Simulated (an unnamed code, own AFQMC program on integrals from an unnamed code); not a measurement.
# Si2 (singlet): AFQMC on the coupled-cluster ladder at distance Si1–Si2 = 7.781 Å, 6-31G, part 2 of 3

unnamed code, Gaussian basis, and an in-house AFQMC program on its integrals; all values are calculated; 6-31G, frozen cores. The steps go on from the part before.

### 11 Phaseless AFQMC, CISD trial on RHF

It reads the integrals that the CCSD(T) run on this determinant wrote.

On the command line:

```
> afqmc ham --method phaseless --trial cisd --walkers 4000 --populations 20 --least-time 60 --time-step 0.005 --steps-per-block 50 --equilibration-blocks 40 --max-blocks 4000 --target-error 0.00034 --factor-cut 1e-05 --seed 7085 --release-times 0.24,0.51,0.99,1.62,2.4 --release-step 0.03 --release-every 3 --taylor-order 6
```

The program printed:

```text
orbitals 16  electrons 4 4  factors 58 of 280
reference energy -577.53859519 Eh
CCSD correlation -0.08253889 Eh in 39 cycles, weight of the determinant in the CISD state 0.6859
energy of the start -577.621134 Eh
 block  time / (1/Eh)  mean weight  energy / Eh
     1     0.250  1.0000  -577.620202
     2     0.500  1.0000  -577.619743
     3     0.750  0.9999  -577.619557
     4     1.000  0.9999  -577.619551
     5     1.250  1.0000  -577.619619
     6     1.500  1.0000  -577.619809
     7     1.750  1.0000  -577.619958
     8     2.000  1.0000  -577.620140
     9     2.250  0.9999  -577.620400
    10     2.500  0.9999  -577.620556
    11     2.750  1.0000  -577.620722
    13     3.250  0.9999  -577.620729
    15     3.750  1.0000  -577.621416
    17     4.250  0.9999  -577.621317
    19     4.750  1.0000  -577.621388
    21     5.250  1.0000  -577.621502
    23     5.750  0.9999  -577.621357
    25     6.250  0.9999  -577.621089
    27     6.750  1.0000  -577.621355
    29     7.250  0.9999  -577.621032
    31     7.750  1.0001  -577.621662
    33     8.250  1.0001  -577.621436
    35     8.750  1.0000  -577.621662
    37     9.250  0.9998  -577.622084
    39     9.750  0.9998  -577.621500
    41    10.250  0.9998  -577.622032
    43    10.750  1.0001  -577.622284
    45    11.250  0.9998  -577.622295
    47    11.750  1.0001  -577.622246
    49    12.250  0.9998  -577.621406
    51    12.750  1.0001  -577.622358
    53    13.250  1.0002  -577.621970
    55    13.750  0.9998  -577.622216
    57    14.250  1.0000  -577.621699
    59    14.750  0.9998  -577.622671
    61    15.250  1.0001  -577.622651
    63    15.750  1.0001  -577.623729
    65    16.250  0.9999  -577.622962
    67    16.750  1.0001  -577.623246
    69    17.250  1.0001  -577.623826
    71    17.750  1.0000  -577.623195
    73    18.250  0.9998  -577.622983
    75    18.750  0.9998  -577.622745
    77    19.250  0.9999  -577.622068
    79    19.750  1.0001  -577.622616
    81    20.250  1.0001  -577.621764
    83    20.750  1.0001  -577.625736
    85    21.250  1.0000  -577.623399
    87    21.750  1.0004  -577.623997
    89    22.250  1.0005  -577.623391
error from the spread of 20 populations
released: time / (1/Eh)  energy / Eh  error  mean overlap
  0.24  -577.622868  0.000269  1.0028
  0.51  -577.623193  0.000225  1.0000
  0.99  -577.623559  0.000244  1.0041
  1.62  -577.623928  0.000375  1.0044
  2.40  -577.623800  0.000403  1.0078
energy -577.622676 +/- 0.000283 Eh
```

Hardware: 1 × NVIDIA H100 80GB HBM3 with 2 threads of AMD EPYC 7R13 (Zen 3), shared host.

Energy -15717.9137 ± 0.0077 eV. Caveats: constraint bias not in the error; above unrestricted; no end.

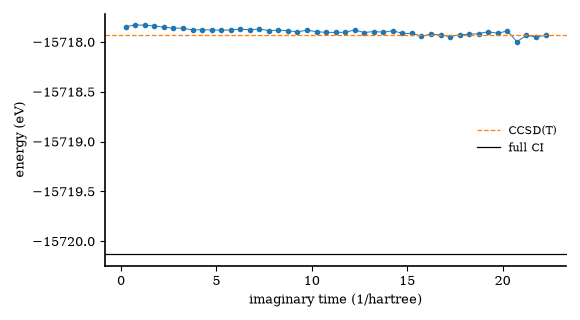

Block energies along the walk.

### 12 UHF

The input, in.yaml:

```yaml
crystal:
  periodic: [false, false, false]
  atoms:
    - {symbol: Si, position_ang: [0.000000, 0.000000, 0.000000]}
    - {symbol: Si, position_ang: [0.000000, 0.000000, 7.781000]}
basis:
  gaussian: {orbitals: 6-31G}
magnetization: {spin_polarized: true, initial_magnetization: 0}
hamiltonian: {xc: hf}
output: {orbitals: {seedname: orbitals}}
```

On the command line:

```
> dft run in.yaml --threads 1 --pin off --events-out ev --progress --plain --max-ram 24576MiB --backend cuda --devices 0, --max-vram 18GiB
```

The program printed, cut to the lines that bear on the results:

```text
Functional definition: HF
  name "HF"
  cite "Fock, Z. Phys. 61, 126 (1930) doi:10.1007/BF01340294"
  parent pbe
[...]
280 factors; integrals over basis functions are off by at most 1.4e-4 eV
[...]
mean field -15718.84556343 eV, -577.6569198398 hartree, gradient 4.3e-6 eV, S^2 2.000007; 12 other end points of the search recorded, 0 dependent functions left out
reference -15718.84556343 eV, -577.6569198398 hartree; 14, 14 occupied and 12, 12 virtual orbitals, 280 factors
Total energy: -15718.84556343 eV, -577.6569198398 hartree
```

Wall time 7 s (1 × NVIDIA H100 80GB HBM3 with 1 thread of AMD EPYC 7R13 (Zen 3), shared host); peak host memory 1.5 GiB.

From the report: ⟨S²⟩ of the determinant 2.000 (pure singlet: 0.00). The determinant is far from a pure spin state, so its energy mixes those of several spin states (harmless only where they are near-degenerate, as at dissociation).

### 13 CCSD(T) on UHF

Changes to in.yaml since step 12:

```diff
@@ -8,3 +8,2 @@
 magnetization: {spin_polarized: true, initial_magnetization: 0}
-hamiltonian: {xc: hf}
-output: {orbitals: {seedname: orbitals}}
+correlation: {method: ccsd_t, electrons: outside_noble_gas, hamiltonian_folder: ham}
```

The command is unchanged.

The program printed, cut to the lines that bear on the results:

```text
Functional definition: HF
  name "HF"
  cite "Fock, Z. Phys. 61, 126 (1930) doi:10.1007/BF01340294"
  parent pbe
[...]
280 factors; integrals over basis functions are off by at most 1.4e-4 eV
[...]
mean field -15718.84556343 eV, -577.6569198398 hartree, gradient 6.4e-11 eV, S^2 2.000007; 36 other end points of the search recorded, 0 dependent functions left out
[...]
10 core orbitals not correlated: weight in the atoms' cores, before any rotation towards them, 1.000 or more for the frozen orbitals, at most 0.000 for the correlated occupied ones
reference -15718.84556343 eV, -577.6569198398 hartree; 4, 4 occupied and 12, 12 virtual orbitals, 280 factors
second order -0.79263073 eV of doubles, -0.00000000 eV of singles
cycle   1  -1.27688805 eV  change    2.6e-7 eV  update   4.8e-6
perturbative correction -0.00658597 eV, -0.0002420300 hartree
Total energy: -15720.12903745 eV, -577.7040866403 hartree
```

Wall time 14 s (1 × NVIDIA H100 80GB HBM3 with 1 thread of AMD EPYC 7R13 (Zen 3), shared host); peak host memory 1.5 GiB.

From the report: ⟨S²⟩ of the determinant 2.000 (pure singlet: 0.00); correlation -1.2835 eV; T1 0.005; largest double amplitude 0.11. The determinant is far from a pure spin state, so its energy mixes those of several spin states (harmless only where they are near-degenerate, as at dissociation).

This run also writes the integrals to the folder ham.

### 14 Full CI

The input, in.yaml:

```yaml
hamiltonian:
  integrals:
    folder: ../ham
correlation: {method: fci}
```

The command is unchanged.

The program printed:

```text
Functional definition: HF
  name "HF"
  cite "Fock, Z. Phys. 61, 126 (1930) doi:10.1007/BF01340294"
  parent pbe
  exchange = exact_x
  correlation = 0
reference -15718.84556343 eV, -577.6569198398 hartree; 4, 4 occupied and 12, 12 virtual orbitals, 280 factors
state -15720.13240077 eV, -577.7042102400 hartree
Total energy: -15720.13240077 eV, -577.7042102400 hartree
```

Run time: 8.5 s. Hardware: 1 × NVIDIA H100 80GB HBM3 with 1 thread of AMD EPYC 7R13 (Zen 3), shared host; peak host memory 1.5 GiB.

From the report: 3,312,400 determinants.

### 15 Full CI (triplet)

The input, in.yaml:

```yaml
crystal:
  periodic: [false, false, false]
  atoms:
    - {symbol: Si, position_ang: [0.000000, 0.000000, 0.000000]}
    - {symbol: Si, position_ang: [0.000000, 0.000000, 7.781000]}
basis:
  gaussian: {orbitals: 6-31G}
magnetization: {spin_polarized: false, initial_magnetization: 2}
correlation: {method: fci, electrons: outside_noble_gas}
```

Launched as before.

The program printed, cut to the lines that bear on the results:

```text
Functional definition: HF
  name "HF"
  cite "Fock, Z. Phys. 61, 126 (1930) doi:10.1007/BF01340294"
  parent pbe
[...]
465 factors; integrals over basis functions are off by at most 4.3e-8 eV
[...]
mean field -15717.23775846 eV, -577.5978340969 hartree, gradient 3.2e-6 eV, S^2 2.000000; 38 other end points of the search recorded, 0 dependent functions left out
[...]
unrestricted determinant -15718.30308037 eV, -577.6369839552 hartree, S^2 3.0000
10 core orbitals not correlated: weight in the atoms' cores, before any rotation towards them, 1.000 or more for the frozen orbitals, at most 0.000 for the correlated occupied ones
reference -15714.62639374 eV, -577.5018682137 hartree; 5, 3 occupied and 11, 13 virtual orbitals, 465 factors
state -15720.13185452 eV, -577.7041901656 hartree
Total energy: -15720.13185452 eV, -577.7041901656 hartree
```

Wall time 16 s (1 × NVIDIA H100 80GB HBM3 with 1 thread of AMD EPYC 7R13 (Zen 3), shared host); peak host memory 1.5 GiB.

From the report: 413,952 determinants, symmetry B2u.

### 16 CCSDT(Q) on UHF

The input, in.yaml:

```yaml
crystal:
  periodic: [false, false, false]
  atoms:
    - {symbol: Si, position_ang: [0.000000, 0.000000, 0.000000]}
    - {symbol: Si, position_ang: [0.000000, 0.000000, 7.781000]}
basis:
  gaussian: {orbitals: 6-31G}
magnetization: {spin_polarized: true, initial_magnetization: 0}
correlation: {method: ccsdt_q, electrons: outside_noble_gas}
```

Launched as before.

The program printed, cut to the lines that bear on the results:

```text
Functional definition: HF
  name "HF"
  cite "Fock, Z. Phys. 61, 126 (1930) doi:10.1007/BF01340294"
  parent pbe
[...]
465 factors; integrals over basis functions are off by at most 4.3e-8 eV
[...]
mean field -15718.84556779 eV, -577.6569200000 hartree, gradient 2.5e-10 eV, S^2 2.000007; 36 other end points of the search recorded, 0 dependent functions left out
[...]
reference -15718.84556779 eV, -577.6569200000 hartree; 4, 4 occupied and 12, 12 virtual orbitals, 465 factors
second order -0.79265454 eV of doubles, -0.00000000 eV of singles
cycle   1  -1.08437626 eV  change   -2.9e-1 eV  update   5.8e-2
[...]
cycle 134  -1.28629259 eV  change   9.6e-11 eV  update   9.7e-7
perturbative correction -0.00005307 eV, -0.0000019503 hartree
Total energy: -15720.13191345 eV, -577.7041923311 hartree
```

Run time: 12 s. Hardware: 1 × NVIDIA H100 80GB HBM3 with 1 thread of AMD EPYC 7R13 (Zen 3), shared host; peak host memory 1.5 GiB.

From the report: ⟨S²⟩ of the determinant 2.000 (pure singlet: 0.00); correlation -1.2863 eV; T1 0.005; largest double amplitude 0.11. The determinant is far from a pure spin state, so its energy mixes those of several spin states (harmless only where they are near-degenerate, as at dissociation).

### 17 CCSDTQ on UHF

Changes to in.yaml since step 16:

```diff
@@ -8,2 +8,2 @@
 magnetization: {spin_polarized: true, initial_magnetization: 0}
-correlation: {method: ccsdt_q, electrons: outside_noble_gas}
+correlation: {method: ccsdtq, electrons: outside_noble_gas}
```

Same command.

The program printed:

```text
Functional definition: HF
  name "HF"
  cite "Fock, Z. Phys. 61, 126 (1930) doi:10.1007/BF01340294"
  parent pbe
  exchange = exact_x
  correlation = 0
465 factors; integrals over basis functions are off by at most 4.3e-8 eV
mean field evaluation 1: about -15710.7978 eV, gradient 1.1e0 eV
mean field evaluation 2: about -15710.7978 eV, gradient 1.2e0 eV
mean field evaluation 4: about -15710.8174 eV, gradient 1.2e-3 eV
mean field evaluation 8: about -15710.8174 eV, gradient 1.0e-3 eV
mean field evaluation 16: about -15710.8174 eV, gradient 2.0e-6 eV
mean field evaluation 32: about -15718.8453 eV, gradient 4.1e-4 eV
mean field evaluation 64: about -15717.1750 eV, gradient 2.1e0 eV
mean field evaluation 96: about -15711.8584 eV, gradient 3.4e0 eV
mean field evaluation 128: about -15717.1744 eV, gradient 5.5e0 eV
mean field evaluation 160: about -15717.7579 eV, gradient 2.2e-6 eV
mean field evaluation 192: about -15717.6469 eV, gradient 1.7e0 eV
mean field evaluation 224: about -15718.8456 eV, gradient 1.1e-3 eV
mean field evaluation 256: about -15718.8432 eV, gradient 3.7e-1 eV
mean field evaluation 288: about -15718.8464 eV, gradient 2.6e-1 eV
mean field evaluation 320: about -15718.8455 eV, gradient 5.8e-3 eV
mean field evaluation 352: about -15718.8411 eV, gradient 5.3e-1 eV
mean field evaluation 384: about -15718.8437 eV, gradient 4.3e-4 eV
mean field evaluation 416: about -15718.8411 eV, gradient 1.2e-3 eV
mean field evaluation 448: about -15717.7606 eV, gradient 5.4e-4 eV
mean field evaluation 480: about -15717.7606 eV, gradient 6.0e-4 eV
mean field evaluation 512: about -15717.7606 eV, gradient 5.5e-4 eV
mean field evaluation 544: about -15717.7579 eV, gradient 5.6e-3 eV
mean field evaluation 576: about -15717.7537 eV, gradient 2.2e-1 eV
mean field evaluation 608: about -15716.6881 eV, gradient 3.3e-1 eV
mean field evaluation 640: about -15716.6826 eV, gradient 3.3e-1 eV
mean field evaluation 672: about -15715.6137 eV, gradient 4.3e-1 eV
mean field evaluation 704: about -15717.7560 eV, gradient 8.8e-4 eV
mean field evaluation 736: about -15714.8232 eV, gradient 1.2e-2 eV
mean field evaluation 768: about -15714.7895 eV, gradient 3.9e-1 eV
mean field evaluation 800: about -15714.7799 eV, gradient 1.7e-4 eV
mean field evaluation 832: about -15713.7856 eV, gradient 1.1e-3 eV
mean field evaluation 864: about -15713.7811 eV, gradient 3.0e-2 eV
mean field evaluation 896: about -15717.7579 eV, gradient 6.5e-4 eV
mean field evaluation 928: about -15714.8190 eV, gradient 4.2e-4 eV
mean field evaluation 960: about -15714.8232 eV, gradient 1.4e-2 eV
mean field evaluation 992: about -15714.7930 eV, gradient 1.3e-3 eV
mean field evaluation 1024: about -15714.7761 eV, gradient 3.9e-3 eV
mean field evaluation 1056: about -15713.7553 eV, gradient 7.2e-2 eV
mean field evaluation 1088: about -15718.8376 eV, gradient 2.4e-1 eV
mean field evaluation 1120: about -15718.8437 eV, gradient 8.1e-5 eV
mean field evaluation 1152: about -15718.8437 eV, gradient 4.5e-4 eV
mean field evaluation 1184: about -15717.7606 eV, gradient 1.3e-2 eV
mean field evaluation 1216: about -15717.7562 eV, gradient 4.2e-2 eV
mean field evaluation 1248: about -15717.7596 eV, gradient 4.9e-2 eV
mean field evaluation 1280: about -15717.7547 eV, gradient 2.3e-1 eV
mean field evaluation 1312: about -15717.6534 eV, gradient 2.0e0 eV
mean field evaluation 1344: about -15716.6827 eV, gradient 3.3e-1 eV
mean field evaluation 1376: about -15718.8409 eV, gradient 3.7e-2 eV
mean field evaluation 1408: about -15715.6268 eV, gradient 1.8e-2 eV
mean field -15718.84556779 eV, -577.6569200000 hartree, gradient 2.5e-10 eV, S^2 2.000007; 36 other end points of the search recorded, 0 dependent functions left out
determinant -15718.84556779 eV, -577.6569200000 hartree, with singles and doubles -15720.12220400 eV, -577.7038355153 hartree
determinant -15718.84373111 eV, -577.6568525033 hartree, with singles and doubles -15720.12043602 eV, -577.7037705433 hartree
determinant -15718.84299391 eV, -577.6568254116 hartree, with singles and doubles -15720.11967445 eV, -577.7037425563 hartree
determinant -15718.84112906 eV, -577.6567568796 hartree, with singles and doubles -15720.11770128 eV, -577.7036700437 hartree
determinant -15717.76060301 eV, -577.6170482797 hartree, with singles and doubles -15719.74298751 eV, -577.6898995666 hartree
determinant -15717.76039520 eV, -577.6170406430 hartree, with singles and doubles -15719.74272743 eV, -577.6898900089 hartree
determinant -15717.76037205 eV, -577.6170397921 hartree, with singles and doubles -15719.74273723 eV, -577.6898903689 hartree
determinant -15717.75870909 eV, -577.6169786797 hartree, with singles and doubles -15719.74120794 eV, -577.6898341684 hartree
determinant -15717.75867931 eV, -577.6169775852 hartree, with singles and doubles -15719.74108917 eV, -577.6898298037 hartree
determinant -15717.75794764 eV, -577.6169506967 hartree, with singles and doubles -15719.74071496 eV, -577.6898160520 hartree
determinant -15717.75791769 eV, -577.6169495963 hartree, with singles and doubles -15719.74058579 eV, -577.6898113049 hartree
determinant -15717.75600740 eV, -577.6168793941 hartree, with singles and doubles -15719.73921198 eV, -577.6897608183 hartree
determinant -15716.69552916 eV, -577.5779075376 hartree, with singles and doubles -15718.74599006 eV, -577.6532605861 hartree
determinant -15716.69149714 eV, -577.5777593639 hartree, with singles and doubles -15718.74110972 eV, -577.6530812369 hartree
determinant -15716.68992794 eV, -577.5777016966 hartree, with singles and doubles -15718.73991876 eV, -577.6530374698 hartree
determinant -15716.68608888 eV, -577.5775606139 hartree, with singles and doubles -15718.73694944 eV, -577.6529283495 hartree
determinant -15716.68597975 eV, -577.5775566033 hartree, with singles and doubles -15718.73695160 eV, -577.6529284288 hartree
determinant -15715.62578825 eV, -577.5385952843 hartree, with singles and doubles -15717.84778489 eV, -577.6202521549 hartree
determinant -15715.61756632 eV, -577.5382931342 hartree, with singles and doubles -15717.84098882 eV, -577.6200024038 hartree
determinant -15715.61433170 eV, -577.5381742639 hartree, with singles and doubles -15717.83870316 eV, -577.6199184074 hartree
determinant -15711.32703020 eV, -577.3806188400 hartree, with singles and doubles -15716.99391298 eV, -577.5888729407 hartree
determinant -15718.84556779 eV, -577.6569200000 hartree, with singles and doubles -15720.12243434 eV, -577.7038439803 hartree
determinant -15718.84373111 eV, -577.6568525033 hartree, with singles and doubles -15720.12062504 eV, -577.7037774898 hartree
determinant -15718.84299391 eV, -577.6568254116 hartree, with singles and doubles -15720.11989228 eV, -577.7037505613 hartree
determinant -15718.84112906 eV, -577.6567568796 hartree, with singles and doubles -15720.11798367 eV, -577.7036804210 hartree
determinant -15717.76060301 eV, -577.6170482797 hartree, with singles and doubles -15719.94066762 eV, -577.6971641764 hartree
determinant -15717.76039520 eV, -577.6170406430 hartree, with singles and doubles -15719.94045129 eV, -577.6971562267 hartree
determinant -15717.76037205 eV, -577.6170397921 hartree, with singles and doubles -15719.94043038 eV, -577.6971554583 hartree
determinant -15717.75870909 eV, -577.6169786797 hartree, with singles and doubles -15719.93879805 eV, -577.6970954712 hartree
determinant -15717.75867931 eV, -577.6169775852 hartree, with singles and doubles -15719.93880564 eV, -577.6970957502 hartree
determinant -15717.75794764 eV, -577.6169506967 hartree, with singles and doubles -15719.93806980 eV, -577.6970687084 hartree
determinant -15717.75791769 eV, -577.6169495963 hartree, with singles and doubles -15719.93807596 eV, -577.6970689347 hartree
determinant -15717.75600740 eV, -577.6168793941 hartree, with singles and doubles -15719.93629653 eV, -577.6970035419 hartree
determinant -15715.60637701 eV, -577.5378819346 hartree, with singles and doubles -15717.83309615 eV, -577.6197123535 hartree
determinant -15710.81735256 eV, -577.3618885323 hartree, with singles and doubles -15717.00466585 eV, -577.5892681016 hartree
10 core orbitals not correlated: weight in the atoms' cores, before any rotation towards them, 1.000 or more for the frozen orbitals, at most 0.000 for the correlated occupied ones
[... 1 line left out ...]
second order -0.79265454 eV of doubles, -0.00000000 eV of singles
[... 318 lines left out ...]
the amplitudes didn't converge, or were refused; trying again from the screening CCSD amplitudes
[... 316 lines left out ...]
Error: not converged in 300 cycles: update norm 3.700e-2, energy change -2.590e-9 eV, smallest ratio of the change in the update to the step in singles and doubles: 9.5e-5
```

It took 93 s on 1 × NVIDIA H100 80GB HBM3 with 1 thread of AMD EPYC 7R13 (Zen 3), shared host; peak host memory 1.5 GiB.

The run did not converge; it gives no energy for the table.

(Continued in part 3 of 3.)
